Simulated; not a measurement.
# AlH₄ (doublet): correlated methods under varied settings at distance Al1–H4 along a hydrogen transfer = 2.279 Å

What do other methods and options give for AlH₄ (doublet) at this geometry, and how long do they take?

Computed with an electronic-structure code, Gaussian basis. Level: the settings change from run to run.

6 further runs of the same task are left out: 1 for a mislabelled method, 4 that didn't finish, 1 set aside as unsound or not needed.

### 1 The system

The geometry derives from fragments relaxed apart (PBE0/def2-TZVP) and kept rigid, so it is no stationary point. A hydrogen atom is moved between rigid fragments.

5 atoms, charge 0, spin multiplicity 2.

Atoms are counted from 1 here; the program's logs count them from 0.

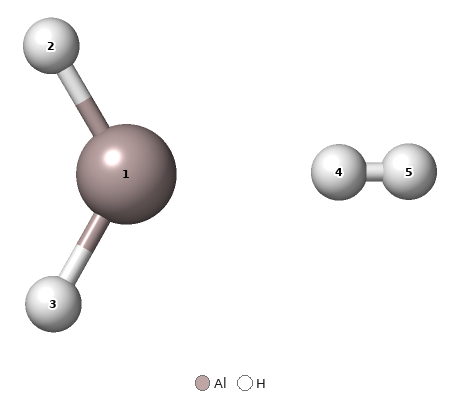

The structure; aluminium light grey, hydrogen white; atoms are numbered from 1 in the order of the file.

### 2 CCSD(T) on ROHF/6-31G

File in.yaml:

```yaml
crystal:
  periodic: [false, false, false]
  atoms:
    - {symbol: Al, position_ang: [-0.120808, 0.000000, 0.000000]}
    - {symbol: H, position_ang: [-0.913732, 1.373384, 0.000000]}
    - {symbol: H, position_ang: [-0.913732, -1.373384, 0.000000]}
    - {symbol: H, position_ang: [2.158192, 0.000000, 0.000000]}
    - {symbol: H, position_ang: [2.903192, 0.000000, 0.000000]}
basis:
  gaussian: {orbitals: 6-31G}
magnetization: {spin_polarized: false, initial_magnetization: 1}
hamiltonian: {pseudopotentials: {relativity: none}}
correlation: {method: ccsd_t, electrons: valence, diis_vectors: 1}
output: {forces: true}
```

On the command line:

```bash
dft run in.yaml --threads 1 --pin off --events-out ev --progress --plain --max-ram 2393MiB
```

The log of the run:

```text
Functional definition: HF
  name "HF"
  cite "Fock, Z. Phys. 61, 126 (1930) doi:10.1007/BF01340294"
  parent pbe
  exchange = exact_x
  correlation = 0
266 factors; integrals over basis functions are off by at most 1.0e-3 eV
mean field evaluation 1: about -6641.6701 eV, gradient 6.7e0 eV
mean field evaluation 2: about -6641.6712 eV, gradient 6.7e0 eV
mean field evaluation 4: about -6642.2070 eV, gradient 2.7e-1 eV
mean field evaluation 8: about -6642.2085 eV, gradient 1.2e-3 eV
mean field evaluation 16: about -6642.0933 eV, gradient 1.6e0 eV
mean field evaluation 32: about -6640.8419 eV, gradient 6.4e-2 eV
mean field -6642.20852942 eV, -244.0966612055 hartree, gradient 3.4e-6 eV, S^2 0.750000; 3 other end points of the search recorded, 0 dependent functions left out
determinant -6642.20852942 eV, -244.0966612055 hartree, with singles and doubles -6644.13160156 eV, -244.1673328031 hartree
determinant -6640.83886155 eV, -244.0463268396 hartree, with singles and doubles -6643.04570476 eV, -244.1274268317 hartree
5 core orbitals not correlated: weight in the atoms' cores, before any rotation towards them, 1.000 or more for the frozen orbitals, at most 0.000 for the correlated occupied ones
reference -6642.20852942 eV, -244.0966612055 hartree; 4, 3 occupied and 12, 13 virtual orbitals, 266 factors
second order -1.31834765 eV of doubles, -0.01618014 eV of singles
cycle   1  -1.92313759 eV  change   -6.5e-5 eV  update   2.2e-4
cycle   2  -1.92320180 eV  change   -6.4e-5 eV  update   1.4e-4
cycle   3  -1.92321063 eV  change   -8.8e-6 eV  update   4.9e-5
cycle   4  -1.92320725 eV  change    3.4e-6 eV  update   1.8e-5
cycle   5  -1.92320886 eV  change   -1.6e-6 eV  update   8.7e-6
cycle   6  -1.92321117 eV  change   -2.3e-6 eV  update   4.6e-6
cycle   7  -1.92321293 eV  change   -1.8e-6 eV  update   2.4e-6
cycle   8  -1.92321364 eV  change   -7.0e-7 eV  update   1.2e-6
cycle   9  -1.92321394 eV  change   -3.0e-7 eV  update   6.3e-7
perturbative correction -0.01842779 eV, -0.0006772087 hartree
the calculation of the forces begins
Total energy: -6644.15017114 eV, -244.1680152228 hartree
Atom 0 at    -0.120808     0.000000     0.000000 Å, force    -0.008390    -0.000000     0.000000 eV/Å
Atom 1 at    -0.913732     1.373384     0.000000 Å, force    -0.475604     0.612300    -0.000000 eV/Å
Atom 2 at    -0.913732    -1.373384     0.000000 Å, force    -0.475604    -0.612300    -0.000000 eV/Å
Atom 3 at     2.158192     0.000000     0.000000 Å, force     0.211574    -0.000000    -0.000000 eV/Å
Atom 4 at     2.903192     0.000000     0.000000 Å, force     0.748024     0.000000    -0.000000 eV/Å
Dipole moment:     0.131477    -0.000000    -0.000000 e Å
```

It took 0.64 s on 1 thread of AMD EPYC 7R43, shared host.

From the report: correlation -1.9416 eV; T1 0.016; largest double amplitude 0.04.

### 3 NEVPT2(3,3)/6-31G

Edit in.yaml of step 2 so:

```diff
@@ -11,4 +11,3 @@
 magnetization: {spin_polarized: false, initial_magnetization: 1}
-hamiltonian: {pseudopotentials: {relativity: none}}
-correlation: {method: ccsd_t, electrons: valence, diis_vectors: 1}
+correlation: {method: sc_nevpt2, electrons: outside_noble_gas, active_space: {window: {electrons: 3, orbitals: 3}, states: [{multiplicity: 2, weights: [1, 0.5]}, {multiplicity: 4, weights: [1]}], root: 1}}
 output: {forces: true}
```

Launched as before.

The log of the run:

```text
Functional definition: HF
  name "HF"
  cite "Fock, Z. Phys. 61, 126 (1930) doi:10.1007/BF01340294"
  parent pbe
  exchange = exact_x
  correlation = 0
442 factors; integrals over basis functions are off by at most 1.5e-7 eV
mean field evaluation 1: about -6641.6699 eV, gradient 6.7e0 eV
mean field evaluation 2: about -6641.6711 eV, gradient 6.7e0 eV
mean field evaluation 4: about -6642.2072 eV, gradient 2.7e-1 eV
mean field evaluation 8: about -6642.2086 eV, gradient 1.2e-3 eV
mean field evaluation 16: about -6642.2075 eV, gradient 2.6e-1 eV
mean field -6642.20858275 eV, -244.0966631655 hartree, gradient 3.3e-6 eV, S^2 0.750000; 2 other end points of the search recorded, 0 dependent functions left out
reference -6642.20858275 eV, -244.0966631655 hartree; 9, 8 occupied and 12, 13 virtual orbitals, 442 factors
state -6642.12933681 eV, -244.0937509308 hartree
state -6640.72923527 eV, -244.0422981481 hartree
state -6642.12933681 eV, -244.0937509308 hartree; corrected -6643.51174740 eV, -244.1445535829 hartree
state -6640.72923527 eV, -244.0422981481 hartree; corrected -6642.31593121 eV, -244.1006081487 hartree
state -6637.50930368 eV, -243.9239678450 hartree
state -6637.50930368 eV, -243.9239678450 hartree; corrected -6639.14309040 eV, -243.9840083992 hartree
the calculation of the forces begins
Total energy: -6642.31593121 eV, -244.1006081487 hartree
Atom 0 at    -0.120808     0.000000     0.000000 Å, force    -1.369317     0.000000     0.000000 eV/Å
Atom 1 at    -0.913732     1.373384     0.000000 Å, force     0.686341     0.758343    -0.000000 eV/Å
Atom 2 at    -0.913732    -1.373384     0.000000 Å, force     0.686341    -0.758343     0.000000 eV/Å
Atom 3 at     2.158192     0.000000     0.000000 Å, force     0.273457    -0.000000    -0.000000 eV/Å
Atom 4 at     2.903192     0.000000     0.000000 Å, force    -0.276822     0.000000     0.000000 eV/Å
Dipole moment:     0.616640    -0.000000    -0.000000 e Å
```

It took 0.54 s on 1 thread of AMD EPYC 7R43, shared host.

From the report: 2 determinants; active occupations (of the averaged states) 1.60, 0.80, 0.60.

### 4 CCSDT on UHF/6-31G

File in.yaml:

```yaml
crystal:
  periodic: [false, false, false]
  atoms:
    - {symbol: Al, position_ang: [-0.120808, 0.000000, 0.000000]}
    - {symbol: H, position_ang: [-0.913732, 1.373384, 0.000000]}
    - {symbol: H, position_ang: [-0.913732, -1.373384, 0.000000]}
    - {symbol: H, position_ang: [2.158192, 0.000000, 0.000000]}
    - {symbol: H, position_ang: [2.903192, 0.000000, 0.000000]}
basis:
  gaussian: {orbitals: 6-31G}
magnetization: {spin_polarized: true, initial_magnetization: 1}
correlation: {method: ccsdt, electrons: valence}
accuracy: high
scf: {lower_state_search: off}
```

Same command.

The log of the run:

```text
Functional definition: HF
  name "HF"
  cite "Fock, Z. Phys. 61, 126 (1930) doi:10.1007/BF01340294"
  parent pbe
  exchange = exact_x
  correlation = 0
these checks for a lower state are left out or cut short: stability, starts, cluster_reference, orbital_swaps, neighbouring_geometries, increment
465 factors; integrals over basis functions are off by at most 4.8e-9 eV
mean field evaluation 1: about -6641.6666 eV, gradient 5.8e0 eV
mean field evaluation 2: about -6641.6681 eV, gradient 5.8e0 eV
mean field evaluation 4: about -6642.2322 eV, gradient 5.6e-1 eV
mean field evaluation 8: about -6642.2425 eV, gradient 4.5e-3 eV
mean field -6642.24245428 eV, -244.0979079211 hartree, gradient 4.1e-8 eV, S^2 0.755650; 0 other end points of the search recorded, 0 dependent functions left out
5 core orbitals not correlated: weight in the atoms' cores, before any rotation towards them, 1.000 or more for the frozen orbitals, at most 0.000 for the correlated occupied ones
reference -6642.24245428 eV, -244.0979079211 hartree; 4, 3 occupied and 12, 13 virtual orbitals, 465 factors
second order -1.30673458 eV of doubles, -0.00000000 eV of singles
cycle   1  -1.67961691 eV  change   -3.7e-1 eV  update   5.4e-2
cycle   2  -1.90315626 eV  change   -2.2e-1 eV  update   2.6e-2
cycle   3  -1.91567418 eV  change   -1.3e-2 eV  update   7.4e-3
cycle   4  -1.91750410 eV  change   -1.8e-3 eV  update   2.1e-3
cycle   5  -1.91736801 eV  change    1.4e-4 eV  update   8.7e-4
cycle   6  -1.91738851 eV  change   -2.0e-5 eV  update   3.6e-4
cycle   7  -1.91754400 eV  change   -1.6e-4 eV  update   1.2e-4
cycle   8  -1.91754660 eV  change   -2.6e-6 eV  update   5.1e-5
cycle   9  -1.91751386 eV  change    3.3e-5 eV  update   2.0e-5
cycle  10  -1.91752110 eV  change   -7.2e-6 eV  update   7.8e-6
cycle  11  -1.91752126 eV  change   -1.5e-7 eV  update   2.7e-6
cycle  12  -1.91752228 eV  change   -1.0e-6 eV  update   9.9e-7
cycle  13  -1.91752161 eV  change    6.7e-7 eV  update   3.4e-7
cycle  14  -1.91752128 eV  change    3.3e-7 eV  update   1.3e-7
cycle  15  -1.91752128 eV  change   -2.2e-9 eV  update   5.1e-8
cycle  16  -1.91752131 eV  change   -2.7e-8 eV  update   2.5e-8
cycle  17  -1.91752132 eV  change   -1.5e-8 eV  update   1.4e-8
cycle  18  -1.91752130 eV  change    2.2e-8 eV  update   3.9e-8
cycle  19  -1.91752128 eV  change    1.6e-8 eV  update   1.4e-8
cycle  20  -1.91752128 eV  change    4.4e-9 eV  update   4.6e-9
cycle  21  -1.91752128 eV  change   -1.1e-9 eV  update   1.7e-9
cycle  22  -1.91752128 eV  change  -7.2e-10 eV  update  6.0e-10
Total energy: -6644.15997556 eV, -244.1683755284 hartree
Checks for a lower state left out: stability, starts, cluster_reference, orbital_swaps, neighbouring_geometries, increment
```

Wall time 1.5 s (1 thread of AMD EPYC 7R43, shared host).

From the report: ⟨S²⟩ of the determinant 0.756 (pure doublet: 0.75); correlation -1.9175 eV; T1 0.013; largest double amplitude 0.04.

### 5 MRCISD+Q(7,5)/6-31G

Edit in.yaml of step 4 so:

```diff
@@ -10,5 +10,3 @@
   gaussian: {orbitals: 6-31G}
-magnetization: {spin_polarized: true, initial_magnetization: 1}
-correlation: {method: ccsdt, electrons: valence}
-accuracy: high
-scf: {lower_state_search: off}
+magnetization: {spin_polarized: false, initial_magnetization: 1}
+correlation: {method: fic_mrcisd_q, electrons: outside_noble_gas, active_space: {window: {electrons: 7, orbitals: 5}}}
```

Launched as before.

The log of the run:

```text
Functional definition: HF
  name "HF"
  cite "Fock, Z. Phys. 61, 126 (1930) doi:10.1007/BF01340294"
  parent pbe
  exchange = exact_x
  correlation = 0
266 factors; integrals over basis functions are off by at most 1.0e-3 eV
mean field evaluation 1: about -6641.6701 eV, gradient 6.7e0 eV
mean field evaluation 2: about -6641.6712 eV, gradient 6.7e0 eV
mean field evaluation 4: about -6642.2070 eV, gradient 2.7e-1 eV
mean field evaluation 8: about -6642.2085 eV, gradient 1.2e-3 eV
mean field evaluation 16: about -6642.2074 eV, gradient 2.6e-1 eV
mean field -6642.20852942 eV, -244.0966612055 hartree, gradient 3.4e-6 eV, S^2 0.750000; 2 other end points of the search recorded, 0 dependent functions left out
reference -6642.20852942 eV, -244.0966612055 hartree; 9, 8 occupied and 12, 13 virtual orbitals, 266 factors
state -6642.73229238 eV, -244.1159091393 hartree
contracted CI cycle   1: correlation 0.00000000 eV, 0.0000000000 hartree, residual 7.53e0 eV
contracted CI cycle   2: correlation -1.28683078 eV, -0.0472901589 hartree, residual 1.62e0 eV
contracted CI cycle   3: correlation -1.35312801 eV, -0.0497265372 hartree, residual 5.79e-1 eV
contracted CI cycle   4: correlation -1.36091544 eV, -0.0500127199 hartree, residual 1.54e-1 eV
contracted CI cycle   5: correlation -1.36153582 eV, -0.0500355185 hartree, residual 4.54e-2 eV
contracted CI cycle   6: correlation -1.36159066 eV, -0.0500375340 hartree, residual 1.92e-2 eV
contracted CI cycle   7: correlation -1.36159942 eV, -0.0500378559 hartree, residual 6.45e-3 eV
contracted CI cycle   8: correlation -1.36160040 eV, -0.0500378916 hartree, residual 2.39e-3 eV
contracted CI cycle   9: correlation -1.36160051 eV, -0.0500378957 hartree, residual 7.07e-4 eV
state -6642.73229238 eV, -244.1159091393 hartree; corrected -6644.15165355 eV, -244.1680697003 hartree
state -6642.31207802 eV, -244.1004665464 hartree
contracted CI cycle   1: correlation 0.00000000 eV, 0.0000000000 hartree, residual 9.09e0 eV
contracted CI cycle   2: correlation -1.69836692 eV, -0.0624138329 hartree, residual 1.58e0 eV
contracted CI cycle   3: correlation -1.76500845 eV, -0.0648628641 hartree, residual 4.12e-1 eV
contracted CI cycle   4: correlation -1.76946508 eV, -0.0650266422 hartree, residual 7.46e-2 eV
contracted CI cycle   5: correlation -1.76960051 eV, -0.0650316194 hartree, residual 1.87e-2 eV
contracted CI cycle   6: correlation -1.76960937 eV, -0.0650319450 hartree, residual 5.29e-3 eV
contracted CI cycle   7: correlation -1.76960993 eV, -0.0650319655 hartree, residual 1.50e-3 eV
contracted CI cycle   8: correlation -1.76960998 eV, -0.0650319673 hartree, residual 3.50e-4 eV
state -6642.31207802 eV, -244.1004665464 hartree; corrected -6644.16717269 eV, -244.1686400180 hartree
state -6642.31207802 eV, -244.1004665464 hartree; corrected -6644.16717269 eV, -244.1686400180 hartree
the orbitals are reached from a further start. From the first start the search ends at -6642.73229230 eV, -244.1159091365 hartree
WARN: the results are in doubt because another end's mean lies 0.420 eV lower, and its corrected mean 0.016 eV higher
Total energy: -6644.16717269 eV, -244.1686400180 hartree
In doubt: another end's mean lies 0.420 eV lower, and its corrected mean 0.016 eV higher
```

Wall time 0.84 s (1 thread of AMD EPYC 7R43, shared host).

From the report: 15 determinants; active occupations 2.00, 2.00, 1.99, 1.00, 0.01. Mind the lines of doubt at the end of the log.

(Continued in part 2 of 2.)
